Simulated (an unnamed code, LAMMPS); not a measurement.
**What do other settings change for amorphous poly(p-phenylene) (as short chains C38H30) at 300 K (204 atoms)?**

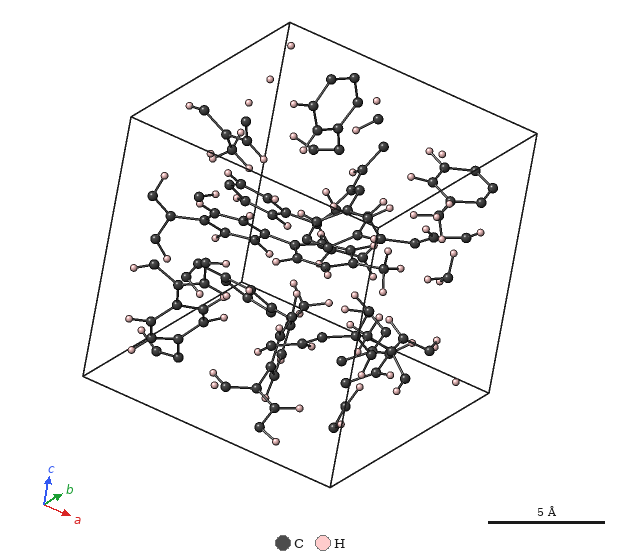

The cell (carbon dark grey, hydrogen pink). Bonds to atoms that aren't drawn are left out. Some periodic images of atoms are drawn too.

Density of this cell: 1.14 g/cm³. The cell holds 204 atoms: 114 C and 90 H. Its edges and angles: a = 12.860 Å, b = 12.860 Å, c = 12.860 Å, α = 90.0°, β = 90.0°, γ = 90.0°. 3 poly(p-phenylene) chains of 6 units with methyl end groups placed at random, at 1.14 g/cm³; overlaps pushed apart, then 20 ps at 800 K with MMFF94 bonds, angles, torsions, charges and radii (Halgren, J. Comput. Chem. 17, 490 (1996)) in harmonic and 12-6 forms. Snapshot after 30 ps at 300 K and fixed volume.

Geometry: as built.

Reference run: Kohn-Sham DFT, PBE+D3(BJ), PAW (set soft_2), plane waves (unnamed code), cutoff 420 eV, Γ point, fixed occupations.

```
r.m.s. force component                           : 1.011 eV/Å
pressure                                         : 4.421 GPa
gap (highest filled to lowest empty level) : 2.739 eV
SCF cycles                                       : 9
time                                             : 14 s on 8 threads of Intel Xeon Platinum 8488C (Sapphire Rapids), shared host
```

**Question.** The same geometry is run again with each of these changes. How far do the results move, and how long does each run take?
- norm-conserving potentials (1116 eV)
- support functions medium
- functional LDA (no dispersion)
- functional HSE06+D3(BJ)
- support functions low
- cutoff 500 eV
- basis.xc_grid = 3 and scf.mixing.preconditioner = "resta"

Differences are against the plane-wave reference (Kohn-Sham DFT, PBE+D3(BJ), PAW (set soft_2), plane waves), whose r.m.s. force component is 1.01 eV/Å. Energies are set beside the reference only for runs with its functional, potentials and electron count. The program adds a Pulay correction for the finite basis to its stress, so pressure follows the cutoff otherwise than in a code without one. Times are for 8 threads of Intel Xeon Platinum 8488C (Sapphire Rapids), shared host. The reference's time includes grids, which some other runs skip.

```
                                                      run  Δ force, r.m.s. (meV/Å)  share of r.m.s. force (%)  Δ energy (meV/atom)  Δ pressure (GPa)  Δ gap (eV)  cycles     time  host memory (GiB)
                                                reference                        -                          -                    -                 -           -       9     14 s                3.0
                     norm-conserving potentials (1116 eV)                     8.36                      0.827                    -           -0.0668     -0.0016      12     50 s                9.9
                                 support functions medium                     4.36                      0.431                -3.38           -0.0261     -2.0e-4      12     53 s                3.0
                           functional LDA (no dispersion)                      246                       24.3                    -             -2.26     -0.0466      10     13 s                2.8
                                  functional HSE06+D3(BJ)                      147                       14.5                    -             -2.60       0.794      18  3.5 min                8.1
                                    support functions low                     4.37                      0.432                -3.38           -0.0259           0      11     52 s                3.0
                                            cutoff 500 eV                     3.53                      0.350                -2.33           -0.0115     -2.0e-4       9     14 s                3.7
basis.xc_grid = 3 and scf.mixing.preconditioner = "resta"                    0.002                     2.0e-4              -0.0033                 0           0       9     13 s                3.4
```

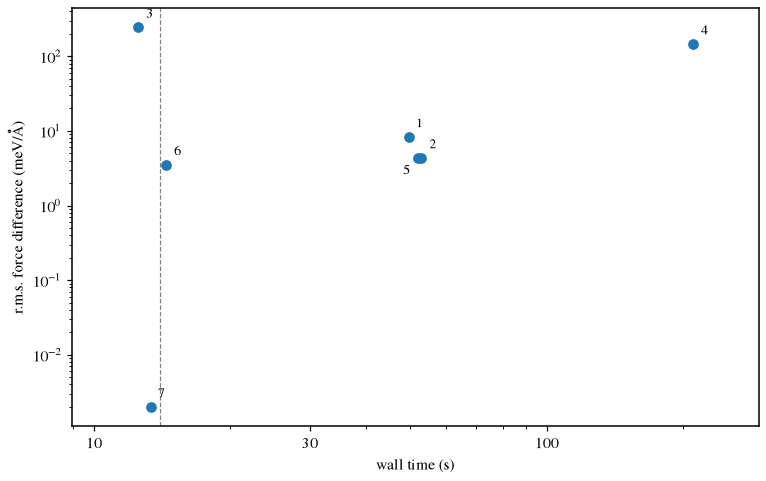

Force difference from the reference against wall time; the dashed line marks the reference's time. Points: 1 norm-conserving potentials (1116 eV); 2 support functions medium; 3 functional LDA (no dispersion); 4 functional HSE06+D3(BJ); 5 support functions low; 6 cutoff 500 eV; 7 basis.xc_grid = 3 and scf.mixing.preconditioner = "resta".

Among the changes of functional, dispersion, potentials or spin set against this reference, functional LDA (no dispersion) moves the forces most, by 246 meV/Å r.m.s. (24 %). Among numerical settings the force difference runs from 0.002 meV/Å (basis.xc_grid = 3 and scf.mixing.preconditioner = "resta") to 4.4 meV/Å (support functions low). At 204 atoms the fastest of the runs at a preset level, support functions low, takes roughly 3.7 times the time of plane waves (whose run also made extra analyses, so the like-for-like ratio is larger), in 11 SCF cycles against 9. Differences between support functions and plane waves include what basis error the plane-wave run still has. The gap changes by +0.79 eV with HSE06 (besides, the parameters of the dispersion term change with the functional). 

[Logs are printed without paths, hosts, clocks, repeated set-up lines and the standing remarks that a program may print on its own settings, such as how far it seeks lower states.]

[Hosts, paths, dates, database ids (printed as entryN), source tags and the programs' standing remarks are cut or masked in the printed files.]

[The MMFF94 radii named for the starting cell were scaled by 0.96; in molecules described by MMFF94, hydrogen bound to N, O or S took a small fixed 12-6 site in their place.]
